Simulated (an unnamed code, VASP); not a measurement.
## Cross-check of CaF2 (Fluorite) between VASP and the unnamed code

Aim: how closely do two programs agree when they are given the same cell, functional and k mesh? The cell is taken from a series of runs on this material, whose earlier steps may have relaxed or scaled it; both programs get it as it stands.

Calculated with the unnamed code; plane waves, with VASP 6.6.1 beside it; single point at LDA and single point at r2SCAN.

**1. Set-up**

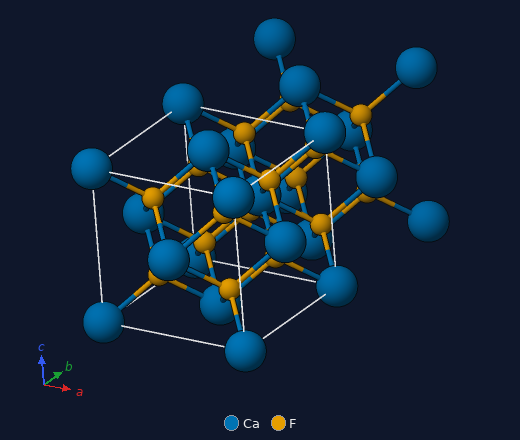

The starting structure, seen slightly off an axis (calcium blue, fluorine orange). 1×2×1 cells are drawn. This picture shows the conventional cell, with its axes. Some periodic images of atoms are drawn too.

Coordinates:

```xyz
3
Lattice="0.0000 2.6821 2.6821 2.6821 0.0000 2.6821 2.6821 2.6821 0.0000" Properties=species:S:1:pos:R:3 pbc="T T T"
Ca    0.0000    0.0000    0.0000
F     4.0231    4.0231    4.0231
F     1.3410    1.3410    1.3410
```

**2. VASP: single point, LDA**

A single point gives forces, pressure and levels at one fixed geometry, so differences don't come from the geometry; what else differs is listed under the comparison.

Lines of VASP's logs that name or quote its potential files are left out.

Contents of INCAR:

```
SYSTEM = CaF2
PREC = Accurate
ENCUT = 520
EDIFF = 1E-06
NELM = 100
ISMEAR = 0
SIGMA = 0.03
LREAL = .FALSE.
ALGO = Normal
GGA = PW92
NBANDS = 18
LORBIT = 11
LWAVE = .FALSE.
LCHARG = .FALSE.
KPAR = 2
ISIF = 2
```

Contents of POSCAR:

```
CaF2
1.0
    0.0000000000      2.6820676200      2.6820676200
    2.6820676200      0.0000000000      2.6820676200
    2.6820676200      2.6820676200      0.0000000000
Ca F
1 2
Direct
    0.0000000000      0.0000000000      0.0000000000
    0.7500000000      0.7500000000      0.7500000000
    0.2500000000      0.2500000000      0.2500000000
```

Contents of KPOINTS:

```
Automatic mesh
0
Gamma
8 8 8
0 0 0
```

PAW data sets: Ca_sv and F (LDA family, release 64).

On the command line:

```
> mpirun -np 2 vasp_std
```

Numbers of over 12 decimals in the logs are rounded to 6 here.

The program printed:

```text
[banner, memory and clock lines left out]
running    2 mpi-ranks, on    1 nodes
 distrk:  each k-point on    1 cores,    2 groups
 distr:  one band on    1 cores,    1 groups

 POSCAR found type information on POSCAR CaF
 POSCAR found :  2 types and       3 ions
|                                                                             |
|               ----> ADVICE to this user running VASP <----                  |
|                                                                             |
|     You enforced a specific xc type in the INCAR file but a different       |
|     [... a line on the potential file left out ...]
|     I HOPE YOU KNOW WHAT YOU ARE DOING!                                     |
|                                                                             |

 LDA part: xc-table for (Slater(with rela. corr.)+PW92), standard interpolation
 POSCAR, INCAR and KPOINTS ok, starting setup
 FFT: planning ... GRIDC
 FFT: planning ... GRID_SOFT
 FFT: planning ... GRID
 WAVECAR not read
 entering main loop
       N       E                     dE             d eps       ncg     rms          rms(c)
DAV:   1     0.214911563217E+03    0.21491E+03   -0.13733E+04  1044   0.136E+03
DAV:   2    -0.911331162307E+01   -0.22402E+03   -0.21638E+03  1238   0.361E+02
DAV:   3    -0.199255862183E+02   -0.10812E+02   -0.10775E+02  1122   0.858E+01
DAV:   4    -0.202998322851E+02   -0.37425E+00   -0.37388E+00  1696   0.128E+01
DAV:   5    -0.203029080578E+02   -0.30758E-02   -0.30757E-02  1182   0.120E+00    0.773E+00
DAV:   6    -0.190743964080E+02    0.12285E+01   -0.54094E+00  1066   0.165E+01    0.305E+00
DAV:   7    -0.190327044016E+02    0.41692E-01   -0.15736E-01  1224   0.372E+00    0.165E+00
DAV:   8    -0.190124990454E+02    0.20205E-01   -0.30785E-02  1284   0.195E+00    0.167E-01
DAV:   9    -0.190129610456E+02   -0.46200E-03   -0.42464E-03  1446   0.494E-01    0.113E-01
DAV:  10    -0.190131092321E+02   -0.14819E-03   -0.37169E-04  1174   0.166E-01    0.206E-02
DAV:  11    -0.190131144377E+02   -0.52056E-05   -0.22477E-05  1232   0.504E-02    0.928E-03
DAV:  12    -0.190131138138E+02    0.62389E-06   -0.79992E-06  1634   0.265E-02
   1 F= -.19013114E+02 E0= -.19013114E+02  d E =-.305117E-15
```

Parts of OUTCAR (step 2):

```text
ion  position               nearest neighbor table
   1  0.000  0.000  0.000-   2 2.32   3 2.32   2 2.32   2 2.32   2 2.32   3 2.32   3 2.32   3 2.32

  LATTYP: Found a face centered cubic cell.
 ALAT       =     5.3641352400

 Subroutine GETGRP returns: Found 48 space group operations
 (whereof 48 operations were pure point group operations)

The static configuration has the point symmetry O_h .

 Found     29 irreducible k-points:

   k-points           NKPTS =     29   k-points in BZ     NKDIM =     29   number of bands    NBANDS=     18

   dimension x,y,z NGX =    28 NGY =   28 NGZ =   28
   dimension x,y,z NGXF=    56 NGYF=   56 NGZF=   56

   ENCUT  =  520.0 eV  38.22 Ry    6.18 a.u.   7.05  7.05  7.05*2*pi/ulx,y,z

   NELECT =      24.0000    total number of electrons

 k-points in reciprocal lattice and weights: Automatic mesh
   0.00000000  0.00000000  0.00000000       0.002
   0.12500000  0.00000000  0.00000000       0.016
   0.25000000  0.00000000  0.00000000       0.016
   0.37500000  0.00000000  0.00000000       0.016
   0.50000000  0.00000000  0.00000000       0.008
   0.12500000  0.12500000  0.00000000       0.012
   0.25000000  0.12500000  0.00000000       0.047
   0.37500000  0.12500000  0.00000000       0.047
   0.50000000  0.12500000  0.00000000       0.047
[...]
-0.37500000  0.50000000  0.12500000       0.023
  -0.25000000  0.50000000  0.25000000       0.012

 average (electrostatic) potential at core
       1 -45.1396       2 -76.5792       3 -76.5792

 E-fermi :  -0.9013

 k-point     1 :       0.0000    0.0000    0.0000
  band No.  band energies     occupation
    ...
      8      -3.4064      2.00000
      9      -3.4064      2.00000
     10      -1.3252      2.00000
     11      -1.3252      2.00000
     12      -1.3252      2.00000
     13       6.1769      0.00000
     14       8.1740      0.00000
     15       8.1740      0.00000
     16      10.5677      0.00000
     17      10.5677      0.00000
    ...

 k-point     2 :       0.1250    0.0000    0.0000
  band No.  band energies     occupation
    ...
      8      -3.3270      2.00000
      9      -3.2551      2.00000
     10      -1.5269      2.00000
     11      -1.4047      2.00000
     12      -1.4047      2.00000
     13       6.5920      0.00000
     14       8.2137      0.00000
     15       8.2137      0.00000
     16      10.4006      0.00000
     17      10.5202      0.00000
    ...

 k-point     3 :       0.2500    0.0000    0.0000
  band No.  band energies     occupation
    ...
      8      -3.1210      2.00000
      9      -2.8987      2.00000
     10      -1.9458      2.00000
     11      -1.6038      2.00000
     12      -1.6038      2.00000
     13       7.5145      0.00000
     14       8.3063      0.00000
     15       8.3063      0.00000
     16      10.1238      0.00000
     17      10.4056      0.00000
    ...

  Total       -0.3854984     -0.3854984     -0.3854984     -0.0000000      0.0000000      0.0000000
  in kB      -16.0064109    -16.0064109    -16.0064109     -0.0000000      0.0000000      0.0000000
  external PRESSURE =     -16.0064109 kB  Pullay stress =       0.0000000 kB

  energy-cutoff  :      520.00
  volume of cell :       38.59
      direct lattice vectors                 reciprocal lattice vectors
     0.000000000  2.682067620  2.682067620    -0.186423339  0.186423339  0.186423339
     2.682067620  0.000000000  2.682067620     0.186423339 -0.186423339  0.186423339
     2.682067620  2.682067620  0.000000000     0.186423339  0.186423339 -0.186423339

 POSITION                                       TOTAL-FORCE (eV/Angst)
 -----------------------------------------------------------------------------------
      0.00000      0.00000      0.00000        -0.000000      0.000000      0.000000
      4.02310      4.02310      4.02310         0.000000      0.000000      0.000000
      1.34103      1.34103      1.34103        -0.000000     -0.000000     -0.000000
 -----------------------------------------------------------------------------------
    total drift:                                0.000000      0.000000      0.000000

  FREE ENERGIE OF THE ION-ELECTRON SYSTEM (eV)
  ---------------------------------------------------
  free  energy   TOTEN  =       -19.0131138138 eV

  energy  without entropy=      -19.0131138138  energy(sigma->0) =      -19.01311381

 total charge
# of ion       s       p       d       tot
------------------------------------------
    1        2.025   5.870   0.250   8.146
    2        1.725   4.373   0.000   6.099
    3        1.725   4.373   0.000   6.099
--------------------------------------------------
tot          5.476  14.617   0.250  20.343

[... 3 further parts left out ...]
```

The run ends at a pressure of -1.60 GPa.

**3. The unnamed code: single point, LDA**

The unnamed code runs on its default PAW (the set named soft_2) files.

The same cell, functional (in two slightly different forms), mesh and smearing now go to the unnamed code, which takes its cutoff from its data sets.

Contents of input.yaml:

```yaml
crystal:
  lattice:
    - [0.0, 2.68206762, 2.68206762]
    - [2.68206762, 0.0, 2.68206762]
    - [2.68206762, 2.68206762, 0.0]
  atoms:
    - { symbol: Ca, position: [0.0, 0.0, 0.0] }
    - { symbol: F, position: [0.75, 0.75, 0.75] }
    - { symbol: F, position: [0.25, 0.25, 0.25] }
hamiltonian:
  xc: lda
  pseudopotentials: { kind: paw }
kpoints:
  mp_grid: { grid: [8, 8, 8] }
scf:
  occupations: { method: gaussian, width: 0.03 }
  n_extra_bands: 4
output:
  forces: true
  stress: true
  eigenvalues: true
```

On the command line:

```
> dft run input.yaml --threads 2 --pin off --max-ram 4608MiB --backend cpu --events-out ev --progress --plain --runs-dir out
```

The program printed:

```text
scf.n_extra_bands = 4 over 12 filled bands (N_el = 24.0): the run solves 16 bands
Engine: dft, aarch64-unknown-linux-gnu
Pseudopotentials: kind: paw
Pseudopotential: Ca, paw, valence charge 10, recommended cutoff 420 eV (normal), Ca.paw
Pseudopotential: F, paw, valence charge 7, recommended cutoff 420 eV (normal), F.paw
Functional definition: SPW92
  exchange = slater_x
  correlation = pw_c
Crystal: 3 atoms, lattice volume = 38.587 Å³
Basis set: ecut = 420 eV, 749 PW (Γ)
Bands: 16, of which v1, the nominal top of the filled ones, is band 12 counted from 1 (11 counted from 0)
Symmetry: 48 space group operations
Space group: Fm-3m (ITA 225), of the structure as read, at distance tolerance 3.4e-5 Å
k-points: 29 of 512
Non-local potential: Ca, projectors of the file, l = 0: 3, l = 1: 2, l = 2: 2
Non-local potential: F, projectors of the file, l = 0: 2, l = 1: 2, l = 2: 1
PAW form: soft (Blöchl's): semilocal exchange-correlation on the pseudo side does not see the compensation charge
PAW frozen core: Ca, regenerated for the run's functional, and the local potential with it (the file was generated under x = pbe(κ = 0.804, μ = 0.219515), c = pbe(β = 0.066725))
PAW frozen core: F, regenerated for the run's functional, and the local potential with it (the file was generated under x = pbe(κ = 0.804, μ = 0.219515), c = pbe(β = 0.066725))
PAW one-centre angular grid: Ca, 110 points (default); XC on 64 Gauss nodes
PAW one-centre angular grid: F, 110 points (default); XC on 64 Gauss nodes
Initial density: superposition of atomic densities (neutral atoms: chi_scale 0, normalization atom), corrected by the library's trained network
Initial wavefunctions: pseudopotential atomic-orbital guess
Functional: x = slater, c = lda
SCF iter   1: F=—  HF=-3366.683643 eV  |F-HF|=—  |Δ(HF+E_count)|=         —  Δρ=1.95e-2  dr2=1.05e-1  ethr=1.77e-3  ⟨swp⟩=6.4  Hψ=2844  notcnv=0
preconditioner: auto → none  [insulator: Δε(μ)=6.972 eV  Ē_g=18.268 eV  σ=0.030 eV  W_gap=1.00  n_scr=14 (ndim 8)  ℏωp=28.0 eV  f_vac=0.104  D(μ)=0.00/eV (n_scr^D=0)  ε∞_Penn≈3.4]
SCF iter   2: F=—  HF=-3366.656913 eV  |F-HF|=—  |Δ(HF+E_count)|=   2.67e-2  Δρ=1.03e-2  dr2=1.92e-2  ethr=4.36e-4  ⟨swp⟩=2.0  Hψ=1100  notcnv=0
SCF iter   3: F=—  HF=-3366.650735 eV  |F-HF|=—  |Δ(HF+E_count)|=   6.18e-3  Δρ=2.01e-3  dr2=8.01e-4  ethr=8.01e-5  ⟨swp⟩=2.0  Hψ=787  notcnv=0
SCF iter   4: F=—  HF=-3366.650492 eV  |F-HF|=—  |Δ(HF+E_count)|=   2.43e-4  Δρ=4.80e-4  dr2=2.42e-5  ethr=3.34e-6  ⟨swp⟩=2.9  Hψ=808  notcnv=0
SCF iter   5: F=—  HF=-3366.650485 eV  |F-HF|=—  |Δ(HF+E_count)|=   7.25e-6  Δρ=3.40e-5  dr2=1.72e-7  ethr=1.01e-7  ⟨swp⟩=2.0  Hψ=644  notcnv=0
SCF iter   6: F=-3366.650485 eV  HF=-3366.650485 eV  |F-HF|=2.64e-9  |Δ(HF+E_count)|=   6.18e-9  Δρ=3.52e-6  dr2=3.24e-9  ethr=4.17e-10  ⟨swp⟩=5.0  Hψ=2085  notcnv=0
SCF 1 converged in 6 iterations: F = -3366.650485 eV  dr2 = 3.24e-9
  greatest PAW one-centre occupation: 0.996 electrons in one spin orbital (limit 2), on the Ca atom at site 0 (counted from 0), in its partial waves of l = 0
SCF converged after 6 iterations
Free energy (F): -3366.650485 eV
Harris-Foulkes:  -3366.650485 eV  (|F-HF|=2.64e-9)
Internal energy: -3366.650485 eV  (E = F + TS)
E sigma→0 (E₀):  -3366.650485 eV
Fermi energy:    7.055990 eV
--- Per-component energies (eV) ---
  E_band       = -179.477721
  E_kinetic    = 690.962994
  E_local      = -1743.105593  (includes V_loc(G=0)·N_el)
  E_nonlocal   = 218.311858
  E_hartree    = 614.610926
  E_xc         = -293.241374
  E_vxc        = -374.616693  (∫ρ·V_xc dr)
  E_paw        = -1191.512611  (= ΣΔE_a)
  E_vpaw       = -200.254261  (= ΣTr[D̂ρ^β])
  E_aug_tail   = 0.004031  (compensation charges beyond the density's cutoff)
  E_ewald      = -1663.190386
  E_core_change = 0.509669  (= ΣΔE_core)
  E_smearing   = -0.000000  (= −TS)
  E_closure    = 0.000000  (closes the sum)
  Σ components = -3366.650485   (vs F -3366.650485, Δ=0.00e0)
--- Forces (eV/Å), atoms counted from 1 ---
  atom   1  Ca    -0.00000000     0.00000000     0.00000000
  atom   2  F      0.00000000    -0.00000000    -0.00000000
  atom   3  F      0.00000000     0.00000000    -0.00000000
  max |Σ_I F_I| component: 2.08e-17 eV/Å
--- Stress (GPa, compression-positive) ---
       -2.069320      -0.000000       0.000000
        0.000000      -2.069320      -0.000000
        0.000000       0.000000      -2.069320
  P = ⅓ Tr σ = -2.0693 GPa (-20.693 kbar)
--- Band table (eV; the first three rows and the last of 29) ---
  k-point 0: bands = [... 8 lower, 1.0922, 3.1624, 3.1624, 3.1624, 10.6806, 12.6777, 12.6777, 15.0601]
  k-point 1: bands = [... 8 lower, 1.2411, 2.9624, 3.0838, 3.0838, 11.0952, 12.7168, 12.7168, 14.8934]
  k-point 2: bands = [... 8 lower, 1.5941, 2.5447, 2.8848, 2.8848, 12.0168, 12.8083, 12.8083, 14.6183]
  k-point 28: bands = [... 8 lower, 2.3109, 2.3109, 3.1183, 3.3309, 11.8088, 13.3478, 13.6181, 13.6181]
```

The job ended after 1.1 s (2 threads of Arm Neoverse V2, shared host; peak memory 0.27 GiB).

The run ends at a pressure of -2.07 GPa.

**4. Comparison**

Known differences besides the PAW data sets themselves: the cutoff is 420 eV in the unnamed code and 520 eV in VASP; the unnamed code makes its cores anew for this functional, VASP keeps those of its LDA data sets. Total energies have different zeros and are not compared.

The two programs side by side:

```
              quantity  unnamed  VASP  difference
        pressure (GPa)   -2.07  -1.60       -0.47
gap on the k mesh (eV)   7.249  7.233      +0.017
```

The unnamed code's pressure holds a Pulay correction of 0.87 GPa; VASP's holds none.

**5. Further runs**

How far does this hang on the set-up? Further runs change one program's set-up at a time, as the table lists.

```
                                                                                                      run  difference in gap on the k mesh (eV)
                                                                                                 as above                                 0.017
VASP with the data sets Ca_sv_GW and F_GW, a cutoff of 780 eV and GGA = CA, the Perdew-Zunger form of LDA                                 0.012
   VASP with the data sets Ca_sv and F_h, a cutoff of 1240 eV and GGA = CA, the Perdew-Zunger form of LDA                                 0.018
```

(Continued in part 2 of 2.)

[Lines on the potential files, build, host, timing and source positions are cut from VASP's logs without a mark.]

[Logs are printed without paths, hosts, clocks, repeated set-up lines and the standing remarks that a program may print on its own settings, such as how far it seeks lower states.]

[Hosts, paths, dates, database ids (printed as entryN), source tags and the programs' standing remarks are cut or masked in the printed files.]
